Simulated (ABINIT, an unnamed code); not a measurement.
## Ca2H6Ru (Fm-3m): G0W0 on several meshes in ABINIT

Wanted: mesh dependence and cost of G0W0 for Ca2H6Ru (Fm-3m).

Program: ABINIT 10.8.3. Level of theory: LDA and many-body steps on it, plane waves. Results are calculated unless marked as measured.

## (1) The structure

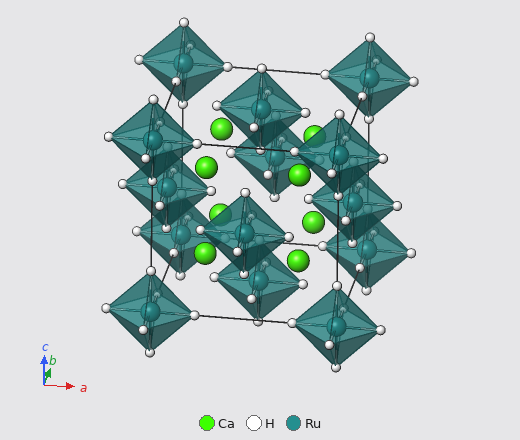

Start, viewed slightly off an axis; calcium green, hydrogen white, ruthenium teal. This picture shows the conventional cell, with its axes. Some periodic images of atoms are drawn too.

The cell and positions are those that the Materials Project relaxed with its own functionals (PBE, PBE+U or r2SCAN), kept fixed.

## (2) Empty states on the mesh, 2×2×2 mesh, 188 bands

This step: ABINIT 10.8.3; DFT, LDA, plane waves, norm-conserving pseudopotentials.

The sums over transitions need many empty states on a uniform mesh; this step solves for them.

run.abi

```
acell 3*1.0 Angstrom
rprim 
  -0.000000000000 3.596686060000 3.596686060000
  3.596686060000 -0.000000000000 3.596686060000
  3.596686060000 3.596686060000 -0.000000000000
ntypat 3
znucl 20 1 44
natom 9
typat 1 1 2 2 2 2 2 2 3
xred 
  0.750000000000 0.750000000000 0.750000000000
  0.250000000000 0.250000000000 0.250000000000
  0.762900690000 0.762900690000 0.237099310000
  0.237099310000 0.762900690000 0.237099310000
  0.762900690000 0.237099310000 0.237099310000
  0.237099310000 0.237099310000 0.762900690000
  0.762900690000 0.237099310000 0.762900690000
  0.237099310000 0.762900690000 0.762900690000
  0.000000000000 0.000000000000 0.000000000000
pp_dirpath "pseudos"
pseudos "Ca.upf, H.upf, Ru.upf"
ecut 40
ngkpt 2 2 2
nshiftk 1
shiftk 0 0 0
kptopt 1
chksymbreak 0
iscf -2
irdden 1
istwfk *1
nband 188
nbdbuf 16
tolwfr 1e-09
nstep 60
prtvol 0
indata_prefix "in"
outdata_prefix "out"
tmpdata_prefix "tmp"
```

Launch:

```bash
OMP_NUM_THREADS=1 mpirun -n 4 abinit run.abi > log
```

Numbers of over 12 decimals in the logs are rounded to 6 here.

Output:

```text
.Version 10.8.3 of ABINIT. v10.8.2 released Aug 2026.

 Symmetries : space group Fm -3 m (#225); Bravais cF (face-center cubic)
[... echo of the input left out ...]
== DATASET  1 ==================================================================
-   mpi_nproc: 4, omp_nthreads: 1 (-1 if OMP is not activated)
-    --> not optimal distribution: autoparal keyword recommended in input file <--

--- !DatasetInfo
iteration_state: {dtset: 1, }
dimensions: {natom: 9, nkpt: 3, mband: 188, nsppol: 1, nspinor: 1, nspden: 1, mpw: 7640, }
cutoff_energies: {ecut:  40.0, pawecutdg:  -1.0, }
[...]
2.70449    2.70449    2.70449    2.73020    2.73020    2.73020    2.75708    2.75708
   2.75708    2.89034    2.89035    2.89039    2.91299    2.91306    2.91310    2.94544
   2.94654    2.94906    2.95587    2.97328
 prteigrs : prtvol=0 or 1, do not print more k-points.

== END DATASET(S) ==============================================================
================================================================================

 -outvars: echo values of variables after computation  --------
            nband         188
             nkpt           3
          spgroup         225
 [... the other variables as echoed above ...]

 Calculation completed.
```

It took 72 s on 4 MPI ranks of Intel Xeon Platinum 8488C (Sapphire Rapids), shared host; peak memory 0.47 GiB.

Numbers from this step:

```
gap                                                           : 2.299 eV
k of the valence top                                          : 0.5, 0.5, 0
k of the conduction bottom                                    : 0.5, 0.5, 0
least direct gap                                              : 2.299 eV
k points computed                                             : 3
lowest point of the top converged band, above the valence top : 69.9969 eV
```

On this mesh the gap is 2.299 eV.

The density comes from a self-consistent run that is not shown.

## (3) Screening, 2×2×2 mesh, 82 bands, screening to 114.3 eV

The RPA dielectric matrix is built and inverted for each q.

This step: RPA screening on LDA, plane waves, norm-conserving pseudopotentials.

run.abi: that of step 2 with these lines changed.

```diff
@@ -27,10 +27,11 @@
 chksymbreak 0
-iscf -2
-irdden 1
 istwfk *1
-nband 188
-nbdbuf 16
-tolwfr 1e-09
-nstep 60
-prtvol 0
+occopt 1
+irdwfk 1
+optdriver 3
+nband 82
+ecuteps 4.2
+inclvkb 2
+awtr 1
+symchi 1
 indata_prefix "in"
```

Output:

```text
.Version 10.8.3 of ABINIT. v10.8.2 released Aug 2026.

 Symmetries : space group Fm -3 m (#225); Bravais cF (face-center cubic)
[... echo of the input left out ...]
== DATASET  1 ==================================================================
-   mpi_nproc: 4, omp_nthreads: 1 (-1 if OMP is not activated)

--- !DatasetInfo
iteration_state: {dtset: 1, }
dimensions: {natom: 9, nkpt: 3, mband: 82, nsppol: 1, nspinor: 1, nspden: 1, mpw: 7640, }
cutoff_energies: {ecut:  40.0, pawecutdg:  -1.0, }
electrons: {nelect:   4.20000000E+01, charge:   0.00000000E+00, occopt:   1.00000000E+00, tsmear:   1.00000000E-02, }

 SCREENING: Calculation of the susceptibility and dielectric matrices

 Based on a program developped by R.W. Godby, V. Olevano, G. Onida, and L. Reining.
 Incorporated in ABINIT by V. Olevano, G.-M. Rignanese, and M. Torrent.
.Using double precision arithmetic ; gwpc =  8

[... cell and pseudopotentials left out ...]
--------------------------------------------------------------------------------

 ==== K-mesh for the wavefunctions ====
 Number of points in the irreducible wedge :     3
[... list of points left out ...]
 Together with 48 symmetry operations and time-reversal symmetry
 yields     8 points in the full Brillouin Zone.

 ==== Q-mesh for the screening function ====
 Number of points in the irreducible wedge :     3
[... list of points left out ...]
 Together with 48 symmetry operations and time-reversal symmetry
 yields     8 points in the full Brillouin Zone.

 setmesh: FFT mesh size selected  =    36x   36x   36
          total number of points  =        46656

 vcoul_init : cutoff-mode = AUXILIARY_FUNCTION
 q-points for optical limit:   1
     1)      0.000010    0.000020    0.000030

- screening: taking advantage of time-reversal symmetry
- Maximum band index for partially occupied states nbvw = 21
- Remaining bands to be divided among processors   nbcw = 61
- Number of bands treated by each node ~15

 Number of electrons calculated from density =   42.0000; Expected =   42.0000
 average of density, n =  0.066883
 r_s =    1.5283
 omega_plasma =   24.9467 [eV]

 calculating chi0 at frequencies [eV] :
  1    0.000000E+00    0.000000E+00
  2    0.000000E+00    2.494670E+01

--------------------------------------------------------------------------------
  q-point number  1        q = ( 0.000000, 0.000000, 0.000000) [r.l.u.]
--------------------------------------------------------------------------------
[... chi0 elements left out ...]
 For q-point:  0.000010 0.000020 0.000030
  dielectric constant =   5.0964
  dielectric constant without local fields =   6.1056

  Average fulfillment of the sum rule on Im[epsilon] for q-point    1 :     50.73  [%]
[... wings left out ...]
  q-point number  2        q = ( 0.500000, 0.000000, 0.000000) [r.l.u.]
--------------------------------------------------------------------------------
[... chi0 elements left out ...]
  Average fulfillment of the sum rule on Im[epsilon] for q-point    2 :     58.46  [%]

 [... 1 further q-points ...]
```

Run time: 11 s. Hardware: 4 MPI ranks; peak memory 0.95 GiB; 44 s of CPU time.

Numbers from this step:

| Property | Result |
| --- | --- |
| ε∞ with local fields, on this mesh, along the program's q direction | 5.096 |
| the same without local fields | 6.106 |
| plasma frequency | 24.95 eV |
| plane waves in the screening matrix | 259 |

Local fields lower ε∞ by 17 %. On a Γ-centred mesh this coarse the value itself is usually too large, while a short band sum pulls it down.

## (4) 2×2×2

The self-energy is evaluated for the states that the input lists, and the levels follow from it, in one-shot runs by the linearised quasiparticle equation.

This step: G0W0 on LDA, plane waves, norm-conserving pseudopotentials.

run.abi: that of step 3 with these lines changed.

```diff
@@ -30,8 +30,17 @@
 irdwfk 1
-optdriver 3
+optdriver 4
 nband 82
+gwcalctyp 0
+ecutsigx 40
+symsigma 1
+nkptgw 2
+kptgw 
+  0.5000000000 0.5000000000 0.0000000000
+  0.0000000000 0.0000000000 0.0000000000
+bdgw 
+  20 23
+  19 23
 ecuteps 4.2
-inclvkb 2
-awtr 1
-symchi 1
+irdscr 1
+ppmodel 1
 indata_prefix "in"
```

Output:

```text
.Version 10.8.3 of ABINIT. v10.8.2 released Aug 2026.

 Symmetries : space group Fm -3 m (#225); Bravais cF (face-center cubic)
[... echo of the input left out ...]
== DATASET  1 ==================================================================
-   mpi_nproc: 4, omp_nthreads: 1 (-1 if OMP is not activated)

--- !DatasetInfo
iteration_state: {dtset: 1, }
dimensions: {natom: 9, nkpt: 3, mband: 82, nsppol: 1, nspinor: 1, nspden: 1, mpw: 7640, }
cutoff_energies: {ecut:  40.0, pawecutdg:  -1.0, }
electrons: {nelect:   4.20000000E+01, charge:   0.00000000E+00, occopt:   1.00000000E+00, tsmear:   1.00000000E-02, }

 SIGMA: Calculation of the GW corrections

 Based on a program developped by R.W. Godby, V. Olevano, G. Onida, and L. Reining.
 Incorporated in ABINIT by V. Olevano, G.-M. Rignanese, and M. Torrent.
.Using double precision arithmetic ; gwpc =  8

[... cell and pseudopotentials left out ...]
--------------------------------------------------------------------------------

 ==== K-mesh for the wavefunctions ====
 Number of points in the irreducible wedge :     3
[... list of points left out ...]
 Together with 48 symmetry operations and time-reversal symmetry
 yields     8 points in the full Brillouin Zone.

 ==== Q-mesh for screening function ====
 Number of points in the irreducible wedge :     3
[... list of points left out ...]
 Together with 48 symmetry operations and time-reversal symmetry
 yields     8 points in the full Brillouin Zone.

 vcoul_init : cutoff-mode = AUXILIARY_FUNCTION
 q-points for optical limit:   1
     1)      0.000010    0.000020    0.000030
 setmesh: FFT mesh size selected  =    60x   60x   60
          total number of points  =       216000

 Number of electrons calculated from density =   42.0000; Expected =   42.0000
 average of density, n =  0.066883
 r_s =    1.5283
 omega_plasma =   24.9467 [eV]

 === KS Band Gaps ===
  >>>> For spin  1
   Minimum direct gap =   2.2995 [eV], located at k-point      :   0.5000  0.5000  0.0000
   Fundamental gap    =   2.2995 [eV], Top of valence bands at :   0.5000  0.5000  0.0000
                                       Bottom of conduction at :   0.5000  0.5000  0.0000
 SIGMA fundamental parameters:
 PLASMON POLE MODEL  1
 number of plane-waves for SigmaX                 7631
 number of plane-waves for SigmaC and W            259
 number of plane-waves for wavefunctions          7631
 number of bands                                    82
 number of independent spin polarizations            1
 number of spinorial components                      1
 number of k-points in IBZ                           3
 number of q-points in IBZ                           3
 number of symmetry operations                      48
 number of k-points in BZ                            8
 number of q-points in BZ                            8
 number of frequencies for dSigma/dE                 9
 frequency step for dSigma/dE [eV]                0.25
 number of omega for Sigma on real axis              0
 max omega for Sigma on real axis  [eV]           0.00
 zcut for avoiding poles [eV]                     0.10

 EPSILON^-1 parameters (SCR file):
 dimension of the eps^-1 matrix on file            259
 dimension of the eps^-1 matrix used               259
 number of plane-waves for wavefunctions          7631
 number of bands                                    82
 number of q-points in IBZ                           3
 number of frequencies                               2
 number of real frequencies                          1
 number of imag frequencies                          1

 matrix elements of self-energy operator (all in [eV])

 Perturbative Calculation

--- !SelfEnergy_ee
iteration_state: {dtset: 1, }
kpoint     : [   0.500,    0.500,    0.000, ]
spin       : 1
KS_gap     :    2.300
QP_gap     :    3.533
Delta_QP_KS:    1.233
data: !SigmaeeData |
     Band     E0 <VxcDFT>   SigX SigC(E0)      Z dSigC/dE  Sig(E)    E-E0       E
       20   4.296 -18.712 -21.911   3.869   0.781  -0.281 -18.189   0.523   4.819
       21   4.296 -18.712 -21.911   3.869   0.781  -0.281 -18.189   0.523   4.819
       22   6.595 -15.238 -10.103  -2.984   0.816  -0.225 -13.482   1.756   8.351
       23   7.882 -12.575  -6.177  -3.826   0.826  -0.210 -10.449   2.126  10.008

--- !SelfEnergy_ee
iteration_state: {dtset: 1, }
kpoint     : [   0.000,    0.000,    0.000, ]
spin       : 1
KS_gap     :    4.198
QP_gap     :    6.061
Delta_QP_KS:    1.863
data: !SigmaeeData |
     Band     E0 <VxcDFT>   SigX SigC(E0)      Z dSigC/dE  Sig(E)    E-E0       E
       19   4.169 -18.325 -21.631   3.853   0.781  -0.281 -17.898   0.427   4.596
       20   4.169 -18.325 -21.631   3.853   0.781  -0.281 -17.898   0.427   4.596
       21   4.169 -18.325 -21.631   3.853   0.781  -0.281 -17.898   0.427   4.596
       22   8.367 -15.564  -8.951  -3.790   0.811  -0.233 -13.275   2.290  10.656
       23   8.367 -15.564  -8.951  -3.790   0.811  -0.233 -13.275   2.290  10.656

== END DATASET(S) ==============================================================
================================================================================

 -outvars: echo values of variables after computation  --------
           etotal      0.0000000000E+00
            nband          82
             nkpt           3
          spgroup         225
 [... the other variables as echoed above ...]

 Calculation completed.
```

Elapsed: 6.3 s, on 4 MPI ranks; peak memory 0.96 GiB.

This step gave:

```yaml
g0w0_gap_on_the_points_computed: 3.532 eV
starting_gap_on_the_mesh: 2.299 eV
k_of_the_valence_top: 0.5, 0.5, 0
k_of_the_conduction_bottom: 0.5, 0.5, 0
z_at_the_valence_top: 0.781
z_at_the_conduction_bottom: 0.816
least_direct_g0w0_gap_on_the_computed_points: 3.532 eV
```

The gap on the mesh goes from 2.30 eV to 3.53 eV, a correction of +1.23 eV.

## (5) Empty states on the mesh, 4×4×4 mesh, 90 bands

This step: DFT, LDA, plane waves, norm-conserving pseudopotentials.

run.abi: that of step 4 with these lines changed.

```diff
@@ -22,3 +22,3 @@
 ecut 40
-ngkpt 2 2 2
+ngkpt 4 4 4
 nshiftk 1
@@ -27,20 +27,10 @@
 chksymbreak 0
+iscf -2
+irdden 1
 istwfk *1
-occopt 1
-irdwfk 1
-optdriver 4
-nband 82
-gwcalctyp 0
-ecutsigx 40
-symsigma 1
-nkptgw 2
-kptgw 
-  0.5000000000 0.5000000000 0.0000000000
-  0.0000000000 0.0000000000 0.0000000000
-bdgw 
-  20 23
-  19 23
-ecuteps 4.2
-irdscr 1
-ppmodel 1
+nband 90
+nbdbuf 8
+tolwfr 1e-09
+nstep 60
+prtvol 0
 indata_prefix "in"
```

Output:

```text
.Version 10.8.3 of ABINIT. v10.8.2 released Aug 2026.

 Symmetries : space group Fm -3 m (#225); Bravais cF (face-center cubic)
[... echo of the input left out ...]
== DATASET  1 ==================================================================
-   mpi_nproc: 4, omp_nthreads: 1 (-1 if OMP is not activated)

--- !DatasetInfo
iteration_state: {dtset: 1, }
dimensions: {natom: 9, nkpt: 8, mband: 90, nsppol: 1, nspinor: 1, nspden: 1, mpw: 7640, }
cutoff_energies: {ecut:  40.0, pawecutdg:  -1.0, }
[...]
1.34406    1.34406    1.34406    1.34718    1.39138    1.39138    1.39138    1.40247
   1.40247    1.44126    1.44126    1.44126    1.54391    1.58441    1.58441    1.58441
   1.59031    1.67252
 prteigrs : prtvol=0 or 1, do not print more k-points.

== END DATASET(S) ==============================================================
================================================================================

 -outvars: echo values of variables after computation  --------
            nband          90
             nkpt           8
          spgroup         225
 [... the other variables as echoed above ...]

 Calculation completed.
```

The job ended after 41 s (4 MPI ranks; peak memory 0.47 GiB).

Numbers from this step:

```
gap                                                           : 2.292 eV
k of the valence top                                          : -0.25, 0.5, 0.25
k of the conduction bottom                                    : 0.5, 0.5, 0
least direct gap                                              : 2.299 eV
k points computed                                             : 8
lowest point of the top converged band, above the valence top : 34.92 eV
```

On this mesh the gap is 2.292 eV.

## (6) Screening, 4×4×4 mesh, 82 bands, screening to 114.3 eV

This step: RPA screening on LDA, plane waves, norm-conserving pseudopotentials.

run.abi: that of step 5 with these lines changed.

```diff
@@ -27,10 +27,11 @@
 chksymbreak 0
-iscf -2
-irdden 1
 istwfk *1
-nband 90
-nbdbuf 8
-tolwfr 1e-09
-nstep 60
-prtvol 0
+occopt 1
+irdwfk 1
+optdriver 3
+nband 82
+ecuteps 4.2
+inclvkb 2
+awtr 1
+symchi 1
 indata_prefix "in"
```

Output:

```text
.Version 10.8.3 of ABINIT. v10.8.2 released Aug 2026.

 Symmetries : space group Fm -3 m (#225); Bravais cF (face-center cubic)
[... echo of the input left out ...]
== DATASET  1 ==================================================================
-   mpi_nproc: 4, omp_nthreads: 1 (-1 if OMP is not activated)

--- !DatasetInfo
iteration_state: {dtset: 1, }
dimensions: {natom: 9, nkpt: 8, mband: 82, nsppol: 1, nspinor: 1, nspden: 1, mpw: 7640, }
cutoff_energies: {ecut:  40.0, pawecutdg:  -1.0, }
electrons: {nelect:   4.20000000E+01, charge:   0.00000000E+00, occopt:   1.00000000E+00, tsmear:   1.00000000E-02, }

 SCREENING: Calculation of the susceptibility and dielectric matrices

 Based on a program developped by R.W. Godby, V. Olevano, G. Onida, and L. Reining.
 Incorporated in ABINIT by V. Olevano, G.-M. Rignanese, and M. Torrent.
.Using double precision arithmetic ; gwpc =  8

[... cell and pseudopotentials left out ...]
--------------------------------------------------------------------------------

 ==== K-mesh for the wavefunctions ====
 Number of points in the irreducible wedge :     8
[... list of points left out ...]
 Together with 48 symmetry operations and time-reversal symmetry
 yields    64 points in the full Brillouin Zone.

 ==== Q-mesh for the screening function ====
 Number of points in the irreducible wedge :     8
[... list of points left out ...]
 Together with 48 symmetry operations and time-reversal symmetry
 yields    64 points in the full Brillouin Zone.

 setmesh: FFT mesh size selected  =    36x   36x   36
          total number of points  =        46656

 vcoul_init : cutoff-mode = AUXILIARY_FUNCTION
 q-points for optical limit:   1
     1)      0.000010    0.000020    0.000030

- screening: taking advantage of time-reversal symmetry
- Maximum band index for partially occupied states nbvw = 21
- Remaining bands to be divided among processors   nbcw = 61
- Number of bands treated by each node ~15

 Number of electrons calculated from density =   42.0000; Expected =   42.0000
 average of density, n =  0.066883
 r_s =    1.5283
 omega_plasma =   24.9467 [eV]

 calculating chi0 at frequencies [eV] :
  1    0.000000E+00    0.000000E+00
  2    0.000000E+00    2.494670E+01

--------------------------------------------------------------------------------
  q-point number  1        q = ( 0.000000, 0.000000, 0.000000) [r.l.u.]
--------------------------------------------------------------------------------
[... chi0 elements left out ...]
 For q-point:  0.000010 0.000020 0.000030
  dielectric constant =   4.6300
  dielectric constant without local fields =   5.5644

  Average fulfillment of the sum rule on Im[epsilon] for q-point    1 :     50.99  [%]
[... wings left out ...]
  q-point number  2        q = ( 0.250000, 0.000000, 0.000000) [r.l.u.]
--------------------------------------------------------------------------------
[... chi0 elements left out ...]
  Average fulfillment of the sum rule on Im[epsilon] for q-point    2 :     64.48  [%]

 [... 6 further q-points ...]
```

Wall time 62 s (4 MPI ranks); peak memory 1.7 GiB; 4.1 min of CPU time.

This step gave:

* ε∞ with local fields, on this mesh, along the program's q direction: 4.63
* the same without local fields: 5.564
* plasma frequency: 24.95 eV
* plane waves in the screening matrix: 259

(Part 1 of 2 ends here.)

[Paths, hosts, dates, memory and timing lines, banners, echoed tables and standing remarks are left out of the program output.]

[Logs are printed without paths, hosts, clocks, repeated set-up lines and the standing remarks that a program may print on its own settings, such as how far it seeks lower states.]

[Runs of the session that timed out or met a known fault of the program may be left out.]

[Hosts, paths, dates, database ids (printed as entryN), source tags and the programs' standing remarks are cut or masked in the printed files.]

[G0W0 gaps are taken among the corrected bands and points alone; a level outside them can change the order at an edge.]

[Where the unnamed code stands beside ABINIT at settings called matched, ABINIT's density can come from a denser mesh and the files from another edition; pairs whose starting gaps differed by over 0.03 eV were left out, so agreement reads better than it is.]
